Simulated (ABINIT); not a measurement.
**Dielectric calculation, with input and output: SrCl2 (part 1 of 2)**

The run: dielectric calculation of SrCl2 (Fm-3m, 3 atoms in the cell). Method and program: Kohn-Sham DFT of a periodic cell, LDA, PseudoDojo NC SR LDA v0.4.1 standard, no spin polarisation (ABINIT 10.8.3).

The structure derives from an entry of the Crystallography Open Database.

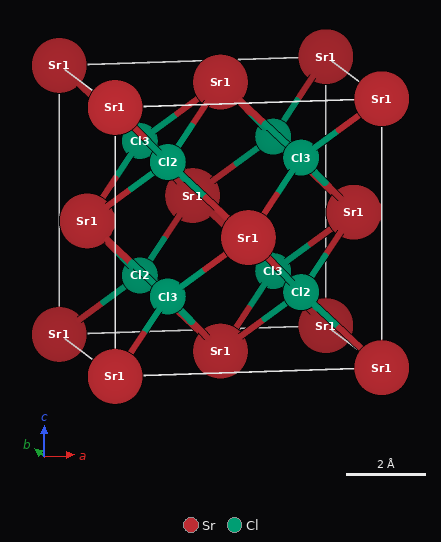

The input geometry (ball-and-stick view of the cell 4 times as large as that of the calculation, set on its symmetry axes, seen slightly off an axis; atoms are numbered from 1 in the order of the input). An atom can appear more than once, as a periodic image. Near neighbours in the periodic cell (some may lie outside the picture): Sr has 8 Cl at 3.02 Å; Cl has 4 Sr at 3.02 Å.

### The input
```
# Datasets
ndtset 3

# Pseudopotentials
pp_dirpath "./"
pseudos "Sr.upf, Cl.upf"

# Structure
acell 3*1.0
rprim
     0.0000000000     6.5920261268     6.5920261268
     6.5920261268     0.0000000000     6.5920261268
     6.5920261268     6.5920261268     0.0000000000
ntypat 2
znucl 38 17
natom 3
typat 1 2 2
xred
            0.0            0.0            0.0
            3/4            3/4            3/4
            1/4            1/4            1/4

# Plane-wave basis
ecut 707.496042 eV

# k points
ngkpt 4 4 4
nshiftk 4
shiftk
     0.5000000000     0.5000000000     0.5000000000
     0.5000000000     0.0000000000     0.0000000000
     0.0000000000     0.5000000000     0.0000000000
     0.0000000000     0.0000000000     0.5000000000

# Exchange and correlation
ixc 7

# Bands and occupations
nband 12
occopt 1

# SCF cycle
nstep 80
diemac 6.0

# Output
prteig 0
prtebands 0
prtwf 0
prtden 0
prtpot 0

# Dataset 1: ground state
kptopt1 1
tolvrs1 1.0e-15
prtwf1 1

# Dataset 2: derivatives of the wave functions by k
iscf2 -3
rfelfd2 2
rfdir2 1 1 1
getwfk2 1
kptopt2 2
nqpt2 1
qpt2 0.0 0.0 0.0
tolwfr2 1.0e-18
prtwf2 1

# Dataset 3: response at q = 0 to electric field
rfelfd3 3
rfdir3 1 1 1
getwfk3 1
getddk3 2
kptopt3 2
nqpt3 1
qpt3 0.0 0.0 0.0
tolvrs3 1.0e-10
```

### File mrgddb.in
```
merged_DDB
SrCl2
2
runo_DS1_DDB
runo_DS3_DDB
```

### File anaddb.abi
```
ddb_filepath "merged_DDB"
output_file "anaddb.abo"
outdata_prefix "ana"
asr 2
chneut 1
dipdip 1
dieflag 2
enunit 0
```

Machine: 1 thread of Arm Neoverse V1, 112 GiB of memory available, shared host.

Launched with:
```bash
abinit run.abi > log 2>&1
mrgddb < mrgddb.in > mrgddb.log 2>&1
anaddb anaddb.abi > anaddb.log 2>&1
```

### Output
```
.Version 10.8.3 of ABINIT
 DATASET    1 : space group Fm -3 m (#225); Bravais cF (face-center cubic)
================================================================================
 Values of the parameters that define the memory need for DATASET  1.
     intxc =       0    ionmov =       0      iscf =       7    lmnmax =       6
     lnmax =       6     mgfft =      45  mpssoang =       3    mqgrid =    3001
     natom =       3  nloc_mem =       1    nspden =       1   nspinor =       1
    nsppol =       1      nsym =      48    n1xccc =    2501    ntypat =       2
    occopt =       1   xclevel =       1
       mpw =        3643          nfft =       91125          nkpt =          10
================================================================================
================================================================================

 DATASET    2 : space group Fm -3 m (#225); Bravais cF (face-center cubic)
================================================================================
 Values of the parameters that define the memory need for DATASET  2 (RF).
     intxc =       0      iscf =      -3    lmnmax =       6     lnmax =       6
     mgfft =      45  mpssoang =       3    mqgrid =    3001     natom =       3
  nloc_mem =       1    nspden =       1   nspinor =       1    nsppol =       1
      nsym =      48    n1xccc =    2501    ntypat =       2    occopt =       1
   xclevel =       1
      nfft =       91125          nkpt =         128
================================================================================
================================================================================

 DATASET    3 : space group Fm -3 m (#225); Bravais cF (face-center cubic)
================================================================================
 Values of the parameters that define the memory need for DATASET  3 (RF).
     intxc =       0      iscf =       7    lmnmax =       6     lnmax =       6
     mgfft =      45  mpssoang =       3    mqgrid =    3001     natom =       3
  nloc_mem =       1    nspden =       1   nspinor =       1    nsppol =       1
      nsym =      48    n1xccc =    2501    ntypat =       2    occopt =       1
   xclevel =       1
      nfft =       91125          nkpt =         128
================================================================================
================================================================================

--------------------------------------------------------------------------------
------------- Echo of variables that govern the present computation ------------
--------------------------------------------------------------------------------
 -outvars: echo values of preprocessed input variables --------
            acell      1.0000000000E+00  1.0000000000E+00  1.0000000000E+00 Bohr
              amu      8.76200000E+01  3.54527000E+01
           diemac      6.00000000E+00
             ecut      2.60000000E+01 Hartree
           getddk1          0
           getddk2          0
           getddk3          2
           getwfk1          0
           getwfk2          1
           getwfk3          1
             iscf1          7
             iscf2         -3
             iscf3          7
              ixc           7
           jdtset        1    2    3
                       outvar_i_n : Printing only first  50 k-points.
           kptopt1          1
           kptopt2          2
           kptopt3          2
         kptrlatt        4   -4    4     -4    4    4     -4   -4    4
          kptrlen      5.27362090E+01
            natom           3
            nband1         12
            nband2         12
            nband3         12
           ndtset           3
            ngfft          45      45      45
             nkpt1         10
             nkpt2        128
             nkpt3        128
             nqpt1          0
             nqpt2          1
             nqpt3          1
            nstep          80
             nsym          48
           ntypat           2
        optdriver1          0
        optdriver2          1
        optdriver3          1
           prtden           0
        prtebands           0
           prteig           0
            prtwf1          1
            prtwf2          1
            prtwf3          0
           rfelfd1          0
           rfelfd2          2
           rfelfd3          3
            rprim      0.0000000000E+00  6.5920261268E+00  6.5920261268E+00
                       6.5920261268E+00  0.0000000000E+00  6.5920261268E+00
                       6.5920261268E+00  6.5920261268E+00  0.0000000000E+00
           shiftk      5.00000000E-01  5.00000000E-01  5.00000000E-01
          spgroup         225
           tolvrs1     1.00000000E-15
           tolvrs2     0.00000000E+00
           tolvrs3     1.00000000E-10
           tolwfr1     0.00000000E+00
           tolwfr2     1.00000000E-18
           tolwfr3     0.00000000E+00
            typat      1  2  2
                       outvars : Printing only first  50 k-points.
           xangst      0.0000000000E+00  0.0000000000E+00  0.0000000000E+00
                       5.2325249964E+00  5.2325249964E+00  5.2325249964E+00
                       1.7441749988E+00  1.7441749988E+00  1.7441749988E+00
            xcart      0.0000000000E+00  0.0000000000E+00  0.0000000000E+00
                       9.8880391902E+00  9.8880391902E+00  9.8880391902E+00
                       3.2960130634E+00  3.2960130634E+00  3.2960130634E+00
             xred      0.0000000000E+00  0.0000000000E+00  0.0000000000E+00
                       7.5000000000E-01  7.5000000000E-01  7.5000000000E-01
                       2.5000000000E-01  2.5000000000E-01  2.5000000000E-01
            znucl       38.00000   17.00000

================================================================================

 chkinp: Checking input parameters for consistency, jdtset=   1.

 chkinp: Checking input parameters for consistency, jdtset=   2.

 chkinp: Checking input parameters for consistency, jdtset=   3.

================================================================================
== DATASET  1 ==================================================================

--- !DatasetInfo
iteration_state: {dtset: 1, }
dimensions: {natom: 3, nkpt: 10, mband: 12, nsppol: 1, nspinor: 1, nspden: 1, mpw: 3643, }
cutoff_energies: {ecut:  26.0, pawecutdg:  -1.0, }
electrons: {nelect:   2.40000000E+01, charge:   0.00000000E+00, occopt:   1.00000000E+00, tsmear:   1.00000000E-02, }
meta: {optdriver: 0, ionmov: 0, optcell: 0, iscf: 7, paral_kgb: 0, }
...

 Exchange-correlation functional for the present dataset will be:
  LDA: Perdew-Wang 92 LSD fit to Ceperley-Alder data - ixc=7
  J.P.Perdew and Y.Wang, PRB 45, 13244 (1992)

 Real(R)+Recip(G) space primitive vectors, cartesian coordinates (Bohr,Bohr^-1):
 R(1)=  0.0000000  6.5920261  6.5920261  G(1)= -0.0758492  0.0758492  0.0758492
 R(2)=  6.5920261  0.0000000  6.5920261  G(2)=  0.0758492 -0.0758492  0.0758492
 R(3)=  6.5920261  6.5920261  0.0000000  G(3)=  0.0758492  0.0758492 -0.0758492
 Unit cell volume ucvol=  5.7291047E+02 bohr^3
 Angles (23,13,12)=  6.00000000E+01  6.00000000E+01  6.00000000E+01 degrees

 getcut: wavevector=  0.0000  0.0000  0.0000  ngfft=  45  45  45
         ecut(hartree)=     26.000   => boxcut(ratio)=   2.05621

--- Pseudopotential description ------------------------------------------------
- pspini: atom type   1  psp file is ./Sr.upf
  38.00000  10.00000  180309                  znucl, zion, pspdat
12 -1012 2 -1 1812                            pspcod,pspxc,lmax,lloc,mmax
     nproj     2     2     2

- pspini: atom type   2  psp file is ./Cl.upf
  17.00000   7.00000  180309                  znucl, zion, pspdat
12 -1012 2 -1 1016                            pspcod,pspxc,lmax,lloc,mmax
     nproj     2     2     2

   7.19779866E+02                                ecore*ucvol(ha*bohr**3)
--------------------------------------------------------------------------------

================================================================================

--- !BeginCycle
iteration_state: {dtset: 1, }
solver: {iscf: 7, nstep: 80, nline: 4, wfoptalg: 0, }
tolerances: {tolvrs: 1.00E-15, }
...

     iter   Etot(hartree)      deltaE(h)  residm     vres2
 ETOT  1  -67.315680349152    -6.732E+01 4.656E-02 6.834E+01
 ETOT  2  -67.344076555443    -2.840E-02 3.235E-05 1.616E+01
 ETOT  3  -67.347740316677    -3.664E-03 3.451E-05 1.198E-01
 ETOT  4  -67.347756237742    -1.592E-05 3.604E-07 3.278E-03
 ETOT  5  -67.347756357014    -1.193E-07 4.116E-10 1.765E-04
 ETOT  6  -67.347756366410    -9.396E-09 1.921E-10 6.597E-07
 ETOT  7  -67.347756366489    -7.907E-11 2.368E-12 3.585E-09
 ETOT  8  -67.347756366489     4.263E-14 3.773E-15 1.649E-10
 ETOT  9  -67.347756366488     6.111E-13 1.072E-16 1.251E-12
 ETOT 10  -67.347756366487     1.378E-12 6.892E-18 6.168E-14
 ETOT 11  -67.347756366488    -8.384E-13 1.405E-19 1.808E-16

 At SCF step   11       vres2   =  1.81E-16 < tolvrs=  1.00E-15 =>converged.

 Cartesian components of stress tensor (hartree/bohr^3)
  sigma(1 1)=  1.14490292E-04  sigma(3 2)=  0.00000000E+00
  sigma(2 2)=  1.14490292E-04  sigma(3 1)=  0.00000000E+00
  sigma(3 3)=  1.14490292E-04  sigma(2 1)=  0.00000000E+00

--- !ResultsGS
iteration_state: {dtset: 1, }
comment   : Summary of ground state results
lattice_vectors:
- [  0.0000000,   6.5920261,   6.5920261, ]
- [  6.5920261,   0.0000000,   6.5920261, ]
- [  6.5920261,   6.5920261,   0.0000000, ]
lattice_lengths: [   9.32253,    9.32253,    9.32253, ]
lattice_angles: [ 60.000,  60.000,  60.000, ] # degrees, (23, 13, 12)
lattice_volume:   5.7291047E+02
convergence: {deltae: -8.384E-13, res2:  1.808E-16, residm:  1.405E-19, diffor: null, }
etotal    :  -6.73477564E+01
entropy   :   0.00000000E+00
fermie    :   4.92669287E-02
cartesian_stress_tensor: # hartree/bohr^3
- [  1.14490292E-04,   0.00000000E+00,   0.00000000E+00, ]
- [  0.00000000E+00,   1.14490292E-04,   0.00000000E+00, ]
- [  0.00000000E+00,   0.00000000E+00,   1.14490292E-04, ]
pressure_GPa:  -3.3684E+00
xred      :
- [  0.0000E+00,   0.0000E+00,   0.0000E+00, Sr]
- [  7.5000E-01,   7.5000E-01,   7.5000E-01, Cl]
- [  2.5000E-01,   2.5000E-01,   2.5000E-01, Cl]
cartesian_forces: # hartree/bohr
- [ -0.00000000E+00,  -0.00000000E+00,  -0.00000000E+00, ]
- [ -0.00000000E+00,  -0.00000000E+00,  -0.00000000E+00, ]
- [ -0.00000000E+00,  -0.00000000E+00,  -0.00000000E+00, ]
force_length_stats: {min:   0.00000000E+00, max:   0.00000000E+00, mean:   0.00000000E+00, }
...

 Integrated electronic density in atomic spheres:
 ------------------------------------------------
 Atom  Sphere_radius  Integrated_density
    1        2.00000          6.73969709
    2        2.00000          5.04203942
    3        2.00000          5.04203942
================================================================================

 ----iterations are completed or convergence reached----

 Mean square residual over all n,k,spin=   30.193E-21; max=  14.052E-20
 reduced coordinates (array xred) for    3 atoms
       0.000000000000      0.000000000000      0.000000000000
       0.750000000000      0.750000000000      0.750000000000
       0.250000000000      0.250000000000      0.250000000000
 rms dE/dt=  0.0000E+00; max dE/dt=  0.0000E+00; dE/dt below (all hartree)
    1       0.000000000000      0.000000000000      0.000000000000
    2       0.000000000000      0.000000000000      0.000000000000
    3       0.000000000000      0.000000000000      0.000000000000

 cartesian coordinates (angstrom) at end:
    1      0.00000000000000     0.00000000000000     0.00000000000000
    2      5.23252499641979     5.23252499641979     5.23252499641979
    3      1.74417499880660     1.74417499880660     1.74417499880660

 cartesian forces (hartree/bohr) at end:
    1     -0.00000000000000    -0.00000000000000    -0.00000000000000
    2     -0.00000000000000    -0.00000000000000    -0.00000000000000
    3     -0.00000000000000    -0.00000000000000    -0.00000000000000
 frms,max,avg= 0.0000000E+00 0.0000000E+00   0.000E+00  0.000E+00  0.000E+00 h/b

 cartesian forces (eV/Angstrom) at end:
    1     -0.00000000000000    -0.00000000000000    -0.00000000000000
    2     -0.00000000000000    -0.00000000000000    -0.00000000000000
    3     -0.00000000000000    -0.00000000000000    -0.00000000000000
 frms,max,avg= 0.0000000E+00 0.0000000E+00   0.000E+00  0.000E+00  0.000E+00 e/A
 length scales=  1.000000000000  1.000000000000  1.000000000000 bohr
              =  0.529177210544  0.529177210544  0.529177210544 angstroms
 Fermi (or HOMO) energy (hartree) =   0.04927   Average Vxc (hartree)=  -0.32983
 Eigenvalues (hartree) for nkpt=  10  k points:
 kpt#   1, nband= 12, wtk=  0.09375, kpt= -0.1250 -0.2500  0.0000 (reduced coord)
  -1.14889   -0.49408   -0.48875   -0.48858   -0.42175   -0.40454   -0.02206   -0.02174
  -0.00490    0.00661    0.03756    0.03882
 prteigrs : prtvol=0 or 1, do not print more k-points.

--- !EnergyTerms
iteration_state     : {dtset: 1, }
comment             : Components of total free energy in Hartree
kinetic             :  2.02809274584660E+01
hartree             :  1.16033378204562E+01
xc                  : -1.73001276886739E+01
Ewald energy        : -4.69938438183553E+01
psp_core            :  1.25635663846771E+00
local_psp           : -4.59075551416617E+01
non_local_psp       :  9.71314836481363E+00
total_energy        : -6.73477563664875E+01
total_energy_eV     : -1.83262581128872E+03
band_energy         : -6.82448351587781E+00
...

 Cartesian components of stress tensor (hartree/bohr^3)
  sigma(1 1)=  1.14490292E-04  sigma(3 2)=  0.00000000E+00
  sigma(2 2)=  1.14490292E-04  sigma(3 1)=  0.00000000E+00
  sigma(3 3)=  1.14490292E-04  sigma(2 1)=  0.00000000E+00
```
